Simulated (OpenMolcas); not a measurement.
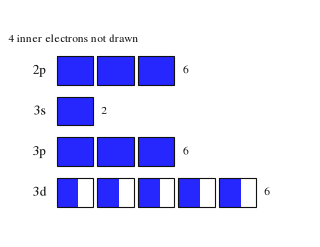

The outer shells of the leading configuration of the lowest level: a box for each of the 2l + 1 orbitals, shaded by the share of the shell that is filled, with the electron count at the right.

**Co³⁺: multiconfigurational calculation (part 1 of 2)**

Co³⁺, among 6 point charges of −2.2 e at 1.85 Å, trigonal antiprism (D3d), axial distortion 0.88, whose field is part of the energies. Computed at this level: state-averaged CASSCF, active space 6 electrons in the shell 3d, basis ANO-RCC-VTZP, DKH2 scalar Hamiltonian, spin-orbit coupling by RASSI with atomic mean-field integrals (OpenMolcas).

### The input
```
&GATEWAY
Coord
1

Co 0.0 0.0 0.0
Basis=ANO-RCC-VTZP
Group=XYZ
NoMove
AngMom=0.0 0.0 0.0
AMFI
XField
3 Angstrom 0
0.000000 1.378427 1.233871 -2.200000
1.193753 -0.689214 1.233871 -2.200000
1.193753 0.689214 -1.233871 -2.200000
&SEWARD
&RASSCF
FileOrb=start.orb
Symmetry=1
Spin=5
nActEl=6 0 0
Inactive=3 6
Ras2=5 0
CIRoot=5 5 1
SDav=5
CIMx=300
Iter=120 100
PrWF=0.3
OrbListing=Nothing
MaxOrb=0
SupSym
1
15 4 5 6 7 8 12 13 14 15 16 17 18 19 20 21
0
>>> COPY $Project.JobIph JOB001
&RASSCF
FileOrb=start.orb
Symmetry=1
Spin=3
nActEl=6 0 0
Inactive=3 6
Ras2=5 0
CIRoot=45 45 1
SDav=45
CIMx=300
Iter=120 100
PrWF=0.3
OrbListing=Nothing
MaxOrb=0
SupSym
1
15 4 5 6 7 8 12 13 14 15 16 17 18 19 20 21
0
>>> COPY $Project.JobIph JOB002
&RASSCF
FileOrb=start.orb
Symmetry=1
Spin=1
nActEl=6 0 0
Inactive=3 6
Ras2=5 0
CIRoot=50 50 1
SDav=50
CIMx=300
Iter=120 100
PrWF=0.3
OrbListing=Nothing
MaxOrb=0
SupSym
1
15 4 5 6 7 8 12 13 14 15 16 17 18 19 20 21
0
>>> COPY $Project.JobIph JOB003
&RASSI
NrOfJobIphs=3 5 45 50
1 2 3 4 5
1 2 3 4 5 6 7 8 9 10 11 12 13 14 15 16 17 18 19 20 21 22 23 24 25 26 27
28 29 30 31 32 33 34 35 36 37 38 39 40 41 42 43 44 45
1 2 3 4 5 6 7 8 9 10 11 12 13 14 15 16 17 18 19 20 21 22 23 24 25 26 27
28 29 30 31 32 33 34 35 36 37 38 39 40 41 42 43 44 45 46 47 48 49 50
IphNames
JOB001
JOB002
JOB003
EJob
SpinOrbit
DIPRint=1.0
SOCoupling=1000.0
Subsets=2
Property=9
'ANGMOM' 1 'ANGMOM' 2 'ANGMOM' 3 'MLTPL  1' 1 'MLTPL  1' 2 'MLTPL  1' 3
'AMFI' 1 'AMFI' 2 'AMFI' 3
SOProperty=3
'ANGMOM' 1 'ANGMOM' 2 'ANGMOM' 3
```

The file start.orb holds starting orbitals from an earlier step. A driver script formed the levels outside the program, from RASSI's spin-orbit matrix and the active-space energies, averaged over the components of each term or state.

Hardware: 1 thread of Arm Neoverse V1, 24 GiB of memory available, shared host.

Command:
```bash
OMP_NUM_THREADS=1 MOLCAS_MEM=1689 MOLCAS_PROJECT=a pymolcas a.inp > a.log  # once for each step of the input, in one work folder
```

### Output (extracts)
```
--- SEWARD ---
Basis set label: CO.ANO-RCC...6S5P3D2F1G.

      Electronic valence basis set:
      ------------------
      Associated Effective Charge  27.000000 au
      Associated Actual Charge     27.000000 au
      Nuclear Model: Point charge

      Shell  nPrim  nBasis  Cartesian Spherical Contaminant
         s      21       6        X
         p      15       5        X
         d      10       3                 X
         f       6       2                 X
         g       4       1                 X
                  Relativistic Douglas-Kroll-Hess integrals:
                    - DKH order of Hamiltonian: 2
                    - DKH order of Properties : 0
                  Atomic mean-field integrals
--- RASSCF ---
Wave function specifications:
      -----------------------------

      Number of closed shell electrons          18
      Number of electrons in active shells       6
      Max number of holes in RAS1 space          0
      Max nr of electrons in RAS3 space          0
      Number of inactive orbitals                9
      Number of active orbitals                  5
      Number of secondary orbitals              45
      Spin quantum number                      2.0
      State symmetry                             1
Orbital specifications:
      -----------------------

      Symmetry species                           1   2
                                                ag  au
      Frozen orbitals                            0   0
      Inactive orbitals                          3   6
      Active orbitals                            5   0
      RAS1 orbitals                              0   0
      RAS2 orbitals                              5   0
      RAS3 orbitals                              0   0
      Secondary orbitals                        22  23
      Deleted orbitals                           0   0
      Number of basis functions                 30  29
      Number of CSFs                             5
      Number of root(s) required                 5
      Iter CI   SX   CI       RASSCF       Energy    max ROT     max BLB   max BLB  Level Ln srch  Step   QN
          iter iter root      energy       change     param      element    value   shift minimum  type update
 Nr of preliminary CI iterations:   1
      Total energies have been shifted. Add                -1000.00 au
        1   1   12    0  -400.85440911    0.00E+00  -1.71E-01*   5  13 1  4.97E-01*  0.03   0.00    SX    NO
        2   1   15    0  -401.11935827   -2.65E-01* -5.99E-02    4  10 2  3.55E-01*  0.50   0.00    SX    NO
        3   1   15    0  -401.17049583   -5.11E-02* -3.20E-02    6  12 2 -1.20E-01*  0.27   0.00    SX    NO
        4   1   15    0  -401.17818467   -7.69E-03* -1.68E-02    4  10 2  6.95E-02*  0.38   0.00    SX    NO
        5   1   14    0  -401.18057323   -2.39E-03*  5.37E-03    6  12 2 -3.50E-02*  0.32   0.66    QN   YES
        6   1   10    0  -401.18140440   -8.31E-04* -3.55E-04    6  12 2 -4.83E-04*  0.34   1.01    QN   YES
        7   1    9    0  -401.18140489   -4.86E-07* -1.60E-04    7  12 1 -7.73E-05   0.34   1.31    QN   YES
        8   1    7    0  -401.18140493   -4.40E-08*  1.12E-05    4  13 2 -1.65E-05   0.34   1.05    QN   YES
        9   1    4    0  -401.18140493   -4.62E-10   2.59E-06    4  13 2 -2.95E-06   0.34   1.17    QN   YES
      Convergence after  9 iterations
       10   1    4    0  -401.18140493   -1.61E-11   2.59E-06    7  15 1 -2.81E-07   0.34   1.17    QN   YES
      Natural orbitals and occupation numbers for root  1
      sym 1:   1.000000   1.000000   1.000000   2.000000   1.000000
      Natural orbitals and occupation numbers for root  2
      sym 1:   2.000000   1.000000   1.000000   1.000000   1.000000
      Natural orbitals and occupation numbers for root  3
      sym 1:   1.000000   1.000000   2.000000   1.000000   1.000000
::    RASSCF root number  1 Total energy:  -1401.20534861
::    RASSCF root number  2 Total energy:  -1401.20534861
::    RASSCF root number  3 Total energy:  -1401.17404187
::    RASSCF root number  4 Total energy:  -1401.16114281
::    RASSCF root number  5 Total energy:  -1401.16114276
--- RASSCF ---
Wave function specifications:
      -----------------------------

      Number of closed shell electrons          18
      Number of electrons in active shells       6
      Max number of holes in RAS1 space          0
      Max nr of electrons in RAS3 space          0
      Number of inactive orbitals                9
      Number of active orbitals                  5
      Number of secondary orbitals              45
      Spin quantum number                      1.0
      State symmetry                             1
Orbital specifications:
      -----------------------

      Symmetry species                           1   2
                                                ag  au
      Frozen orbitals                            0   0
      Inactive orbitals                          3   6
      Active orbitals                            5   0
      RAS1 orbitals                              0   0
      RAS2 orbitals                              5   0
      RAS3 orbitals                              0   0
      Secondary orbitals                        22  23
      Deleted orbitals                           0   0
      Number of basis functions                 30  29
      Number of CSFs                            45
      Number of root(s) required                45
      Iter CI   SX   CI       RASSCF       Energy    max ROT     max BLB   max BLB  Level Ln srch  Step   QN
          iter iter root      energy       change     param      element    value   shift minimum  type update
 Nr of preliminary CI iterations:   1
      Total energies have been shifted. Add                -1000.00 au
        1   1   12    0  -401.00271103    0.00E+00  -1.03E-02    5  13 1 -2.14E-02*  0.33   0.00    SX    NO
        2   1   13    0  -401.00343589   -7.25E-04* -2.27E-03    4  10 2 -1.89E-02*  0.31   0.00    SX    NO
        3   1   14    0  -401.00355033   -1.14E-04* -2.42E-03    6  12 2  6.17E-03*  0.32   0.00    SX    NO
        4   1   12    0  -401.00357998   -2.96E-05* -8.81E-04    5  11 2 -4.36E-03*  0.32   0.00    SX    NO
        5   1   12    0  -401.00358845   -8.48E-06*  4.30E-04    6  12 2  2.14E-03*  0.32   0.65    QN   YES
        6   1    9    0  -401.00359199   -3.53E-06*  1.75E-04    5  21 1 -3.91E-05   0.32   1.02    QN   YES
        7   1    9    0  -401.00359204   -5.46E-08* -1.43E-04    5  11 2 -2.58E-05   0.32   1.82    LS   YES
        8   1    8    0  -401.00359206   -1.39E-08* -2.48E-05    6  12 2 -3.33E-05   0.32   1.00    QN   YES
        9   1    6    0  -401.00359206   -2.25E-09  -1.19E-05    6  14 1  3.72E-06   0.32   1.19    QN   YES
      Convergence after  9 iterations
       10   1    6    0  -401.00359206   -1.93E-10  -1.19E-05    5  11 2  2.57E-06   0.32   1.19    QN   YES
      Natural orbitals and occupation numbers for root  1
      sym 1:   1.716822   0.369835   1.223990   0.855919   1.833434
      Natural orbitals and occupation numbers for root  2
      sym 1:   1.697798   1.224882   0.852163   0.373733   1.851424
      Natural orbitals and occupation numbers for root  3
      sym 1:   1.508550   0.749473   1.483953   0.749473   1.508550
::    RASSCF root number  1 Total energy:  -1401.09312106
::    RASSCF root number  2 Total energy:  -1401.09312105
::    RASSCF root number  3 Total energy:  -1401.08830520
::    RASSCF root number  4 Total energy:  -1401.08313472
::    RASSCF root number  5 Total energy:  -1401.08194895
::    RASSCF root number  6 Total energy:  -1401.08194895
::    RASSCF root number  7 Total energy:  -1401.07859155
::    RASSCF root number  8 Total energy:  -1401.07205040
::    RASSCF root number  9 Total energy:  -1401.07205039
::    RASSCF root number 10 Total energy:  -1401.06528277
::    RASSCF root number 11 Total energy:  -1401.06528277
::    RASSCF root number 12 Total energy:  -1401.06424283
::    RASSCF root number 13 Total energy:  -1401.05397946
::    RASSCF root number 14 Total energy:  -1401.05397945
::    RASSCF root number 15 Total energy:  -1401.05298890
::    RASSCF root number 16 Total energy:  -1401.04777761
::    RASSCF root number 17 Total energy:  -1401.04777761
::    RASSCF root number 18 Total energy:  -1401.04417774
::    RASSCF root number 19 Total energy:  -1401.04230495
::    RASSCF root number 20 Total energy:  -1401.04220635
::    RASSCF root number 21 Total energy:  -1401.04220635
::    RASSCF root number 22 Total energy:  -1401.04044158
::    RASSCF root number 23 Total energy:  -1401.04044158
::    RASSCF root number 24 Total energy:  -1401.03250734
::    RASSCF root number 25 Total energy:  -1401.03250733
::    RASSCF root number 26 Total energy:  -1401.03086505
::    RASSCF root number 27 Total energy:  -1401.01912934
::    RASSCF root number 28 Total energy:  -1401.01912933
::    RASSCF root number 29 Total energy:  -1401.01877546
::    RASSCF root number 30 Total energy:  -1401.01727055
--- RASSCF ---
Wave function specifications:
      -----------------------------

      Number of closed shell electrons          18
      Number of electrons in active shells       6
      Max number of holes in RAS1 space          0
      Max nr of electrons in RAS3 space          0
      Number of inactive orbitals                9
      Number of active orbitals                  5
      Number of secondary orbitals              45
      Spin quantum number                      0.0
      State symmetry                             1
Orbital specifications:
      -----------------------

      Symmetry species                           1   2
                                                ag  au
      Frozen orbitals                            0   0
      Inactive orbitals                          3   6
      Active orbitals                            5   0
      RAS1 orbitals                              0   0
      RAS2 orbitals                              5   0
      RAS3 orbitals                              0   0
      Secondary orbitals                        22  23
      Deleted orbitals                           0   0
      Number of basis functions                 30  29
      Number of CSFs                            50
      Number of root(s) required                50
      Iter CI   SX   CI       RASSCF       Energy    max ROT     max BLB   max BLB  Level Ln srch  Step   QN
          iter iter root      energy       change     param      element    value   shift minimum  type update
 Nr of preliminary CI iterations:   1
      Total energies have been shifted. Add                -1000.00 au
        1   1   12    0  -400.91513427    0.00E+00   5.63E-03    8  16 1 -1.01E-02*  0.31   0.00    SX    NO
        2   1   12    0  -400.91532180   -1.88E-04*  1.49E-03    4  10 2 -9.77E-03*  0.30   0.00    SX    NO
        3   1   12    0  -400.91535494   -3.31E-05*  1.46E-03    6  12 2  3.31E-03*  0.31   0.00    SX    NO
        4   1   12    0  -400.91536427   -9.33E-06* -4.08E-04    4  10 2 -2.41E-03*  0.30   0.00    SX    NO
        5   1   11    0  -400.91536715   -2.88E-06* -2.79E-04    6  12 2  1.19E-03*  0.31   0.67    QN   YES
        6   1    8    0  -400.91536838   -1.23E-06* -2.14E-04    7  17 1 -4.40E-05   0.31   1.09    QN   YES
        7   1    9    0  -400.91536848   -9.36E-08* -1.79E-04    5  11 2 -4.26E-05   0.31   1.84    LS   YES
        8   1    9    0  -400.91536850   -2.45E-08* -5.54E-05    6  12 2 -9.44E-05   0.31   1.00    QN   YES
        9   1    7    0  -400.91536851   -1.12E-08* -3.55E-05    8  16 1  1.26E-05   0.31   1.32    QN   YES
       10   1    6    0  -400.91536852   -1.63E-09   1.91E-05    4  10 2  6.99E-06   0.31   1.33    QN   YES
      Convergence after 10 iterations
       11   1    6    0  -400.91536852   -3.43E-10   1.91E-05    4  10 2  4.84E-06   0.31   1.33    QN   YES
      Natural orbitals and occupation numbers for root  1
      sym 1:   1.887598   0.177820   1.869164   0.177821   1.887598
      Natural orbitals and occupation numbers for root  2
      sym 1:   1.915814   1.709877   0.830925   0.363154   1.180230
      Natural orbitals and occupation numbers for root  3
      sym 1:   1.714691   0.363000   1.178455   0.831452   1.912402
::    RASSCF root number  1 Total energy:  -1401.05188157
::    RASSCF root number  2 Total energy:  -1401.04039912
::    RASSCF root number  3 Total energy:  -1401.04039912
::    RASSCF root number  4 Total energy:  -1401.03064404
::    RASSCF root number  5 Total energy:  -1401.02589746
::    RASSCF root number  6 Total energy:  -1401.02589746
::    RASSCF root number  7 Total energy:  -1401.02228165
::    RASSCF root number  8 Total energy:  -1401.01422407
::    RASSCF root number  9 Total energy:  -1401.01422405
::    RASSCF root number 10 Total energy:  -1401.00651918
::    RASSCF root number 11 Total energy:  -1401.00157655
::    RASSCF root number 12 Total energy:  -1401.00157653
::    RASSCF root number 13 Total energy:  -1400.99907116
::    RASSCF root number 14 Total energy:  -1400.99738664
::    RASSCF root number 15 Total energy:  -1400.99557774
::    RASSCF root number 16 Total energy:  -1400.99557774
::    RASSCF root number 17 Total energy:  -1400.99227899
::    RASSCF root number 18 Total energy:  -1400.98635022
::    RASSCF root number 19 Total energy:  -1400.98624514
::    RASSCF root number 20 Total energy:  -1400.98624513
::    RASSCF root number 21 Total energy:  -1400.97999094
::    RASSCF root number 22 Total energy:  -1400.97999093
::    RASSCF root number 23 Total energy:  -1400.96863378
::    RASSCF root number 24 Total energy:  -1400.95913831
::    RASSCF root number 25 Total energy:  -1400.95913831
::    RASSCF root number 26 Total energy:  -1400.95377767
::    RASSCF root number 27 Total energy:  -1400.94753957
::    RASSCF root number 28 Total energy:  -1400.94753956
::    RASSCF root number 29 Total energy:  -1400.93609313
::    RASSCF root number 30 Total energy:  -1400.92786538
```

(Continued in part 2.) Outcome of the run: converged.

Run time: the OpenMolcas run behind this took 30 s of wall time on one thread of Arm Neoverse V1. The machine was shared, so the time is rough.
